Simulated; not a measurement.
# AlH4 (doublet): the correlation ladder at scale of all distances = 1.496, 6-31G

Aim: climb from Hartree-Fock through coupled cluster and multireference methods for AlH4 (doublet) at one geometry and basis, and see what each rung misses.

Computed with an electronic-structure code, Gaussian basis. Level: 6-31G, core rule «outside noble gas», up to 5 orbitals frozen.

To be run: UHF; CCSD(T) on ROHF; CCSD(T) on UHF; BCCD(T) on ROHF; CISD; CCSDT(Q) on ROHF; CCSDT(Q) on UHF; CISDTQ; CCSDTQ on ROHF; CCSDTQ on UHF; CASSCF and MRCISD+Q, 3 electrons in 3 orbitals; CASSCF and NEVPT2, 3 electrons in 3 orbitals; CASSCF and MRCISD+Q, 7 electrons in 8 orbitals; CASSCF and NEVPT2, 7 electrons in 8 orbitals; Full CI.

20 further runs of the same task are left out: 5 for a known fault of the program, 10 that didn't finish, 5 set aside as unsound or not needed.

**1. What is computed**

The geometry derives from a PBE0/def2-TZVP stationary point (not a proven minimum). All distances are scaled together.

5 atoms, charge 0, spin multiplicity 2.

Atoms are counted from 1 here; the program's logs count them from 0.

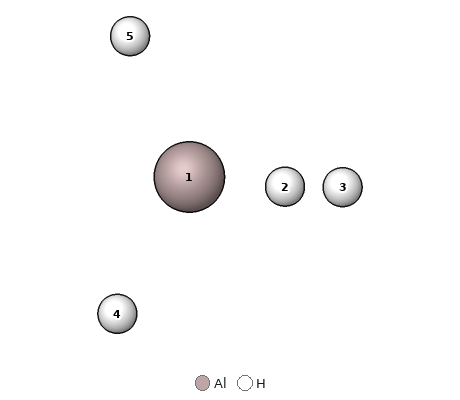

The structure; aluminium light grey, hydrogen white; atoms are numbered from 1 in the order of the file.

As a file:

```
Al   -0.08956    0.00022   -0.19862
H     0.67129    0.00269    2.97072
H    -0.47433   -0.01332    2.92676
H     1.09702    2.06943   -0.28244
H     1.10347   -2.06467   -0.29814
```

In the tables R marks a restricted open-shell determinant and U an unrestricted one; 'valence' is the active space of 7 electrons in 8 orbitals; 'pair' is the active space of 3 electrons in 3 orbitals; energies count from the table's Hartree-Fock row.

**2. UHF**

in.yaml reads:

```yaml
crystal:
  periodic: [false, false, false]
  atoms:
    - {symbol: Al, position_ang: [-0.089561, 0.000219, -0.198621]}
    - {symbol: H, position_ang: [0.671289, 0.002695, 2.970715]}
    - {symbol: H, position_ang: [-0.474330, -0.013324, 2.926758]}
    - {symbol: H, position_ang: [1.097019, 2.069431, -0.282441]}
    - {symbol: H, position_ang: [1.103468, -2.064674, -0.298138]}
basis:
  gaussian: {orbitals: 6-31G}
magnetization: {spin_polarized: true, initial_magnetization: 1}
hamiltonian: {xc: hf}
output: {orbitals: {seedname: orbitals}}
```

Launch:

```
> dft run in.yaml --threads 1 --pin off --events-out ev --progress --plain --max-ram 2393MiB
```

Standard output:

```text
Functional definition: HF
  name "HF"
  cite "Fock, Z. Phys. 61, 126 (1930) doi:10.1007/BF01340294"
  parent pbe
  exchange = exact_x
  correlation = 0
266 factors; integrals over basis functions are off by at most 8.6e-4 eV
mean field evaluation 1: about -6637.4218 eV, gradient 6.0e0 eV
mean field evaluation 2: about -6637.4213 eV, gradient 6.0e0 eV
mean field evaluation 4: about -6638.3548 eV, gradient 1.7e0 eV
mean field evaluation 8: about -6638.5299 eV, gradient 2.2e-2 eV
mean field evaluation 16: about -6625.9893 eV, gradient 1.8e1 eV
mean field evaluation 32: about -6638.2571 eV, gradient 1.9e0 eV
mean field evaluation 64: about -6638.3011 eV, gradient 1.1e0 eV
mean field -6638.52988325 eV, -243.9614734522 hartree, gradient 1.8e-5 eV, S^2 1.079576; 0 other end points of the search recorded, 0 dependent functions left out
reference -6638.52988325 eV, -243.9614734522 hartree; 9, 8 occupied and 12, 13 virtual orbitals, 266 factors
Total energy: -6638.52988325 eV, -243.9614734522 hartree
```

It took 0.15 s on 1 thread of Arm Neoverse V2, shared host.

From the report: ⟨S²⟩ of the determinant 1.080 (pure doublet: 0.75).

**3. CCSD(T) on ROHF**

Changes to in.yaml since step 2:

```diff
@@ -10,4 +10,3 @@
   gaussian: {orbitals: 6-31G}
-magnetization: {spin_polarized: true, initial_magnetization: 1}
-hamiltonian: {xc: hf}
-output: {orbitals: {seedname: orbitals}}
+magnetization: {spin_polarized: false, initial_magnetization: 1}
+correlation: {method: ccsd_t, electrons: outside_noble_gas}
```

Launched as before.

Standard output (excerpt; [...] marks lines left out):

```text
Functional definition: HF
  name "HF"
  cite "Fock, Z. Phys. 61, 126 (1930) doi:10.1007/BF01340294"
  parent pbe
[...]
266 factors; integrals over basis functions are off by at most 8.6e-4 eV
[...]
mean field -6638.04792805 eV, -243.9437619254 hartree, gradient 2.6e-6 eV, S^2 0.750000; 5 other end points of the search recorded, 0 dependent functions left out
[...]
determinant -6638.04792805 eV, -243.9437619254 hartree, with singles and doubles -6641.13100424 eV, -244.0570628855 hartree
determinant -6638.04686073 eV, -243.9437227021 hartree, with singles and doubles -6641.13081627 eV, -244.0570559779 hartree
determinant -6637.88028885 eV, -243.9376012985 hartree, with singles and doubles -6641.17609701 eV, -244.0587200141 hartree
determinant -6637.87059974 eV, -243.9372452300 hartree, with singles and doubles -6641.17636042 eV, -244.0587296943 hartree
[...]
determinant -6638.04792805 eV, -243.9437619254 hartree, with singles and doubles -6641.16443835 eV, -244.0582915665 hartree
determinant -6638.04686073 eV, -243.9437227021 hartree, with singles and doubles -6641.16437000 eV, -244.0582890547 hartree
determinant -6637.88028885 eV, -243.9376012985 hartree, with singles and doubles -6641.17857416 eV, -244.0588110477 hartree
determinant -6637.87059974 eV, -243.9372452300 hartree, with singles and doubles -6641.18056848 eV, -244.0588843376 hartree
5 core orbitals not correlated: weight in the atoms' cores, before any rotation towards them, 1.000 or more for the frozen orbitals, at most 0.000 for the correlated occupied ones
reference -6637.88028885 eV, -243.9376012985 hartree; 4, 3 occupied and 12, 13 virtual orbitals, 266 factors
second order -1.88027434 eV of doubles, -0.10908816 eV of singles
cycle   1  -3.29828406 eV  change    1.2e-6 eV  update   1.5e-6
perturbative correction -0.07210416 eV, -0.0026497789 hartree
Total energy: -6641.25067707 eV, -244.0614607811 hartree
```

Run time: 0.6 s. Hardware: 1 thread of Arm Neoverse V2, shared host.

From the report: correlation -3.3704 eV; T1 0.052; largest double amplitude 0.14.

**4. CCSD(T) on UHF**

Changes to in.yaml since step 3:

```diff
@@ -10,3 +10,3 @@
   gaussian: {orbitals: 6-31G}
-magnetization: {spin_polarized: false, initial_magnetization: 1}
+magnetization: {spin_polarized: true, initial_magnetization: 1}
 correlation: {method: ccsd_t, electrons: outside_noble_gas}
```

The command is unchanged.

Standard output (excerpt; [...] marks lines left out):

```text
Functional definition: HF
  name "HF"
  cite "Fock, Z. Phys. 61, 126 (1930) doi:10.1007/BF01340294"
  parent pbe
[...]
266 factors; integrals over basis functions are off by at most 8.6e-4 eV
[...]
mean field -6638.52988325 eV, -243.9614734522 hartree, gradient 2.1e-6 eV, S^2 1.079575; 6 other end points of the search recorded, 0 dependent functions left out
determinant -6638.52988325 eV, -243.9614734522 hartree, with singles and doubles -6641.20287521 eV, -244.0597040948 hartree
determinant -6637.37718223 eV, -243.9191124711 hartree, with singles and doubles -6639.89224689 eV, -244.0115393924 hartree
determinant -6636.72752228 eV, -243.8952379081 hartree, with singles and doubles -6638.63325591 eV, -243.9652723275 hartree
5 core orbitals not correlated: weight in the atoms' cores, before any rotation towards them, 1.000 or more for the frozen orbitals, at most 0.000 for the correlated occupied ones
reference -6638.52988325 eV, -243.9614734522 hartree; 4, 3 occupied and 12, 13 virtual orbitals, 266 factors
second order -1.38877188 eV of doubles, -0.00000000 eV of singles
cycle   1  -2.67665816 eV  change   -3.7e-3 eV  update   3.3e-3
[...]
cycle  11  -2.68495964 eV  change    4.2e-6 eV  update   2.9e-6
perturbative correction -0.03397664 eV, -0.0012486183 hartree
Total energy: -6641.24881953 eV, -244.0613925175 hartree
```

It took 0.42 s on 1 thread of Arm Neoverse V2, shared host.

From the report: ⟨S²⟩ of the determinant 1.080 (pure doublet: 0.75); correlation -2.7189 eV; T1 0.067; largest double amplitude 0.11.

**5. BCCD(T) on ROHF**

Changes to in.yaml since step 4:

```diff
@@ -10,3 +10,3 @@
   gaussian: {orbitals: 6-31G}
-magnetization: {spin_polarized: true, initial_magnetization: 1}
-correlation: {method: ccsd_t, electrons: outside_noble_gas}
+magnetization: {spin_polarized: false, initial_magnetization: 1}
+correlation: {method: bccd_t, electrons: outside_noble_gas}
```

Launched as before.

Standard output (excerpt; [...] marks lines left out):

```text
Functional definition: HF
  name "HF"
  cite "Fock, Z. Phys. 61, 126 (1930) doi:10.1007/BF01340294"
  parent pbe
[...]
266 factors; integrals over basis functions are off by at most 8.6e-4 eV
[...]
mean field -6638.04792805 eV, -243.9437619254 hartree, gradient 2.6e-6 eV, S^2 0.750000; 5 other end points of the search recorded, 0 dependent functions left out
[...]
determinant -6638.04792805 eV, -243.9437619254 hartree, with singles and doubles -6641.13100424 eV, -244.0570628855 hartree
determinant -6638.04686073 eV, -243.9437227021 hartree, with singles and doubles -6641.13081627 eV, -244.0570559779 hartree
determinant -6637.88028885 eV, -243.9376012985 hartree, with singles and doubles -6641.17609701 eV, -244.0587200141 hartree
determinant -6637.87059974 eV, -243.9372452300 hartree, with singles and doubles -6641.17636042 eV, -244.0587296943 hartree
[...]
determinant -6638.04686073 eV, -243.9437227021 hartree, with singles and doubles -6641.16437000 eV, -244.0582890547 hartree
determinant -6637.88028885 eV, -243.9376012985 hartree, with singles and doubles -6641.17857416 eV, -244.0588110477 hartree
determinant -6637.87059974 eV, -243.9372452300 hartree, with singles and doubles -6641.18056848 eV, -244.0588843376 hartree
5 core orbitals not correlated: weight in the atoms' cores, before any rotation towards them, 1.000 or more for the frozen orbitals, at most 0.000 for the correlated occupied ones
reference -6637.88028885 eV, -243.9376012985 hartree; 4, 3 occupied and 12, 13 virtual orbitals, 266 factors
second order -1.88027434 eV of doubles, -0.10908816 eV of singles
cycle   1  -3.32200143 eV  change   -2.4e-2 eV  update   1.7e-2
[...]
cycle  12  -3.30862230 eV  change   -5.8e-7 eV  update   4.8e-6
perturbative correction -0.05898139 eV, -0.0021675260 hartree
Total energy: -6641.24789254 eV, -244.0613584512 hartree
```

Run time: 0.69 s. Hardware: 1 thread of Arm Neoverse V2, shared host.

From the report: correlation -3.3676 eV; largest double amplitude 0.13.

**6. CISD**

Changes to in.yaml since step 5:

```diff
@@ -11,2 +11,2 @@
 magnetization: {spin_polarized: false, initial_magnetization: 1}
-correlation: {method: bccd_t, electrons: outside_noble_gas}
+correlation: {active_space: {ras: {orbitals: [3, 1, 12], electrons: 7, max_holes: 2, max_particles: 2}, fixed_orbitals: true}}
```

Same command.

Standard output:

```text
Functional definition: HF
  name "HF"
  cite "Fock, Z. Phys. 61, 126 (1930) doi:10.1007/BF01340294"
  parent pbe
  exchange = exact_x
  correlation = 0
266 factors; integrals over basis functions are off by at most 8.6e-4 eV
mean field evaluation 1: about -6637.3820 eV, gradient 6.4e0 eV
mean field evaluation 2: about -6637.3814 eV, gradient 6.4e0 eV
mean field evaluation 4: about -6637.8380 eV, gradient 7.7e-1 eV
mean field evaluation 8: about -6637.8803 eV, gradient 2.1e-2 eV
mean field evaluation 16: about -6638.0464 eV, gradient 2.5e-1 eV
mean field evaluation 32: about -6638.0469 eV, gradient 1.7e-6 eV
mean field -6638.04792805 eV, -243.9437619254 hartree, gradient 2.6e-6 eV, S^2 0.750000; 3 other end points of the search recorded, 0 dependent functions left out
reference -6638.04792805 eV, -243.9437619254 hartree; 9, 8 occupied and 12, 13 virtual orbitals, 266 factors
state -6640.77588356 eV, -244.0440124413 hartree
Total energy: -6640.77588356 eV, -244.0440124413 hartree
```

Run time: 0.27 s. Hardware: 1 thread of Arm Neoverse V2, shared host.

From the report: 3,616 determinants.

**7. CCSDT(Q) on ROHF**

Changes to in.yaml since step 6:

```diff
@@ -11,2 +11,2 @@
 magnetization: {spin_polarized: false, initial_magnetization: 1}
-correlation: {active_space: {ras: {orbitals: [3, 1, 12], electrons: 7, max_holes: 2, max_particles: 2}, fixed_orbitals: true}}
+correlation: {method: ccsdt_q, electrons: outside_noble_gas}
```

Launched as before.

Standard output (excerpt; [...] marks lines left out):

```text
Functional definition: HF
  name "HF"
  cite "Fock, Z. Phys. 61, 126 (1930) doi:10.1007/BF01340294"
  parent pbe
[...]
443 factors; integrals over basis functions are off by at most 1.9e-7 eV
[...]
mean field -6638.04798071 eV, -243.9437638606 hartree, gradient 2.9e-6 eV, S^2 0.750000; 5 other end points of the search recorded, 0 dependent functions left out
[...]
determinant -6638.04798071 eV, -243.9437638606 hartree, with singles and doubles -6641.13105807 eV, -244.0570648639 hartree
determinant -6638.04691368 eV, -243.9437246478 hartree, with singles and doubles -6641.13086943 eV, -244.0570579313 hartree
determinant -6637.88032434 eV, -243.9376026027 hartree, with singles and doubles -6641.17614124 eV, -244.0587216398 hartree
determinant -6637.87063917 eV, -243.9372466793 hartree, with singles and doubles -6641.17640397 eV, -244.0587312948 hartree
[...]
determinant -6638.04691368 eV, -243.9437246478 hartree, with singles and doubles -6641.16441397 eV, -244.0582906706 hartree
determinant -6637.88032434 eV, -243.9376026027 hartree, with singles and doubles -6641.17861439 eV, -244.0588125263 hartree
determinant -6637.87063917 eV, -243.9372466793 hartree, with singles and doubles -6641.18060979 eV, -244.0588858560 hartree
5 core orbitals not correlated: weight in the atoms' cores, before any rotation towards them, 1.000 or more for the frozen orbitals, at most 0.000 for the correlated occupied ones
reference -6637.88032434 eV, -243.9376026027 hartree; 4, 3 occupied and 12, 13 virtual orbitals, 443 factors
second order -1.88032905 eV of doubles, -0.10909302 eV of singles
cycle   1  -2.69448829 eV  change   -7.0e-1 eV  update   1.1e-1
[...]
cycle  18  -3.40615421 eV  change    5.8e-7 eV  update   7.3e-7
perturbative correction -0.00119040 eV, -0.0000437462 hartree
Total energy: -6641.28766895 eV, -244.0628202073 hartree
```

Run time: 1.5 s. Hardware: 1 thread of Arm Neoverse V2, shared host.

From the report: correlation -3.4073 eV; T1 0.053; largest double amplitude 0.16.

**8. CCSDT(Q) on UHF**

Changes to in.yaml since step 7:

```diff
@@ -10,3 +10,3 @@
   gaussian: {orbitals: 6-31G}
-magnetization: {spin_polarized: false, initial_magnetization: 1}
+magnetization: {spin_polarized: true, initial_magnetization: 1}
 correlation: {method: ccsdt_q, electrons: outside_noble_gas}
```

Same command.

Standard output:

```text
Functional definition: HF
  name "HF"
  cite "Fock, Z. Phys. 61, 126 (1930) doi:10.1007/BF01340294"
  parent pbe
  exchange = exact_x
  correlation = 0
443 factors; integrals over basis functions are off by at most 1.9e-7 eV
mean field evaluation 1: about -6637.4218 eV, gradient 6.0e0 eV
mean field evaluation 2: about -6637.4214 eV, gradient 6.0e0 eV
mean field evaluation 4: about -6638.3549 eV, gradient 1.7e0 eV
mean field evaluation 8: about -6638.5299 eV, gradient 2.2e-2 eV
mean field evaluation 16: about -6638.3550 eV, gradient 1.7e0 eV
mean field evaluation 32: about -6638.3725 eV, gradient 2.0e0 eV
mean field evaluation 64: about -6636.7260 eV, gradient 9.4e-2 eV
mean field evaluation 96: about -6637.3772 eV, gradient 1.1e-3 eV
mean field evaluation 128: about -6633.8604 eV, gradient 3.1e0 eV
mean field -6638.52994085 eV, -243.9614755692 hartree, gradient 1.5e-6 eV, S^2 1.079586; 6 other end points of the search recorded, 0 dependent functions left out
determinant -6638.52994085 eV, -243.9614755692 hartree, with singles and doubles -6641.20293288 eV, -244.0597062143 hartree
determinant -6637.37724495 eV, -243.9191147761 hartree, with singles and doubles -6639.89234511 eV, -244.0115430021 hartree
determinant -6636.72762435 eV, -243.8952416594 hartree, with singles and doubles -6638.63337103 eV, -243.9652765579 hartree
5 core orbitals not correlated: weight in the atoms' cores, before any rotation towards them, 1.000 or more for the frozen orbitals, at most 0.000 for the correlated occupied ones
reference -6638.52994085 eV, -243.9614755692 hartree; 4, 3 occupied and 12, 13 virtual orbitals, 443 factors
second order -1.38879675 eV of doubles, -0.00000000 eV of singles
cycle   1  -1.92059915 eV  change   -5.3e-1 eV  update   9.8e-2
cycle   2  -2.48255193 eV  change   -5.6e-1 eV  update   6.6e-2
cycle   3  -2.63666482 eV  change   -1.5e-1 eV  update   3.6e-2
cycle   4  -2.74469845 eV  change   -1.1e-1 eV  update   1.8e-2
cycle   5  -2.74162251 eV  change    3.1e-3 eV  update   8.4e-3
cycle   6  -2.74793174 eV  change   -6.3e-3 eV  update   4.4e-3
cycle   7  -2.75783563 eV  change   -9.9e-3 eV  update   2.2e-3
cycle   8  -2.75514850 eV  change    2.7e-3 eV  update   1.3e-3
cycle   9  -2.75485770 eV  change    2.9e-4 eV  update   7.6e-4
cycle  10  -2.75577744 eV  change   -9.2e-4 eV  update   3.4e-4
cycle  11  -2.75581241 eV  change   -3.5e-5 eV  update   1.7e-4
cycle  12  -2.75579838 eV  change    1.4e-5 eV  update   9.3e-5
cycle  13  -2.75574406 eV  change    5.4e-5 eV  update   3.9e-5
cycle  14  -2.75575335 eV  change   -9.3e-6 eV  update   1.9e-5
cycle  15  -2.75576373 eV  change   -1.0e-5 eV  update   8.3e-6
cycle  16  -2.75576512 eV  change   -1.4e-6 eV  update   3.9e-6
cycle  17  -2.75576288 eV  change    2.2e-6 eV  update   2.2e-6
cycle  18  -2.75575923 eV  change    3.7e-6 eV  update   1.5e-6
cycle  19  -2.75575860 eV  change    6.4e-7 eV  update   9.2e-7
cycle  20  -2.75575879 eV  change   -2.0e-7 eV  update   6.6e-7
perturbative correction -0.00199575 eV, -0.0000733424 hartree
Total energy: -6641.28769539 eV, -244.0628211792 hartree
```

It took 1.2 s on 1 thread of Arm Neoverse V2, shared host.

From the report: ⟨S²⟩ of the determinant 1.080 (pure doublet: 0.75); correlation -2.7578 eV; T1 0.070; largest double amplitude 0.12.

**9. CISDTQ**

Changes to in.yaml since step 8:

```diff
@@ -10,3 +10,3 @@
   gaussian: {orbitals: 6-31G}
-magnetization: {spin_polarized: true, initial_magnetization: 1}
-correlation: {method: ccsdt_q, electrons: outside_noble_gas}
+magnetization: {spin_polarized: false, initial_magnetization: 1}
+correlation: {active_space: {ras: {orbitals: [3, 1, 12], electrons: 7, max_holes: 4, max_particles: 4}, fixed_orbitals: true}}
```

Launched as before.

Standard output:

```text
Functional definition: HF
  name "HF"
  cite "Fock, Z. Phys. 61, 126 (1930) doi:10.1007/BF01340294"
  parent pbe
  exchange = exact_x
  correlation = 0
266 factors; integrals over basis functions are off by at most 8.6e-4 eV
mean field evaluation 1: about -6637.3820 eV, gradient 6.4e0 eV
mean field evaluation 2: about -6637.3814 eV, gradient 6.4e0 eV
mean field evaluation 4: about -6637.8380 eV, gradient 7.7e-1 eV
mean field evaluation 8: about -6637.8803 eV, gradient 2.1e-2 eV
mean field evaluation 16: about -6638.0464 eV, gradient 2.5e-1 eV
mean field evaluation 32: about -6638.0469 eV, gradient 1.7e-6 eV
mean field -6638.04792805 eV, -243.9437619254 hartree, gradient 2.6e-6 eV, S^2 0.750000; 3 other end points of the search recorded, 0 dependent functions left out
reference -6638.04792805 eV, -243.9437619254 hartree; 9, 8 occupied and 12, 13 virtual orbitals, 266 factors
state -6641.26397147 eV, -244.0619493411 hartree
Total energy: -6641.26397147 eV, -244.0619493411 hartree
```

Run time: 2 s. Hardware: 1 thread of Arm Neoverse V2, shared host.

From the report: 209,952 determinants.

**10. CCSDTQ on ROHF**

Changes to in.yaml since step 9:

```diff
@@ -11,2 +11,2 @@
 magnetization: {spin_polarized: false, initial_magnetization: 1}
-correlation: {active_space: {ras: {orbitals: [3, 1, 12], electrons: 7, max_holes: 4, max_particles: 4}, fixed_orbitals: true}}
+correlation: {method: ccsdtq, electrons: outside_noble_gas}
```

The command is unchanged.

Standard output (excerpt; [...] marks lines left out):

```text
Functional definition: HF
  name "HF"
  cite "Fock, Z. Phys. 61, 126 (1930) doi:10.1007/BF01340294"
  parent pbe
[...]
443 factors; integrals over basis functions are off by at most 1.9e-7 eV
[...]
mean field -6638.04798071 eV, -243.9437638606 hartree, gradient 2.9e-6 eV, S^2 0.750000; 5 other end points of the search recorded, 0 dependent functions left out
[...]
determinant -6638.04798071 eV, -243.9437638606 hartree, with singles and doubles -6641.13105807 eV, -244.0570648639 hartree
determinant -6638.04691368 eV, -243.9437246478 hartree, with singles and doubles -6641.13086943 eV, -244.0570579313 hartree
determinant -6637.88032434 eV, -243.9376026027 hartree, with singles and doubles -6641.17614124 eV, -244.0587216398 hartree
determinant -6637.87063917 eV, -243.9372466793 hartree, with singles and doubles -6641.17640397 eV, -244.0587312948 hartree
[...]
determinant -6638.04798071 eV, -243.9437638606 hartree, with singles and doubles -6641.16448159 eV, -244.0582931556 hartree
determinant -6638.04691368 eV, -243.9437246478 hartree, with singles and doubles -6641.16441397 eV, -244.0582906706 hartree
determinant -6637.88032434 eV, -243.9376026027 hartree, with singles and doubles -6641.17861439 eV, -244.0588125263 hartree
determinant -6637.87063917 eV, -243.9372466793 hartree, with singles and doubles -6641.18060979 eV, -244.0588858560 hartree
5 core orbitals not correlated: weight in the atoms' cores, before any rotation towards them, 1.000 or more for the frozen orbitals, at most 0.000 for the correlated occupied ones
reference -6637.88032434 eV, -243.9376026027 hartree; 4, 3 occupied and 12, 13 virtual orbitals, 443 factors
second order -1.88032905 eV of doubles, -0.10909302 eV of singles
cycle   1  -2.69448829 eV  change   -7.0e-1 eV  update   1.1e-1
[...]
cycle  19  -3.40800826 eV  change    4.3e-7 eV  update   4.5e-7
Total energy: -6641.28833260 eV, -244.0628445961 hartree
```

Wall time 11 s (1 thread of Arm Neoverse V2, shared host).

From the report: correlation -3.4080 eV; T1 0.053; largest double amplitude 0.16.

(Part 1 of 2 ends here.)
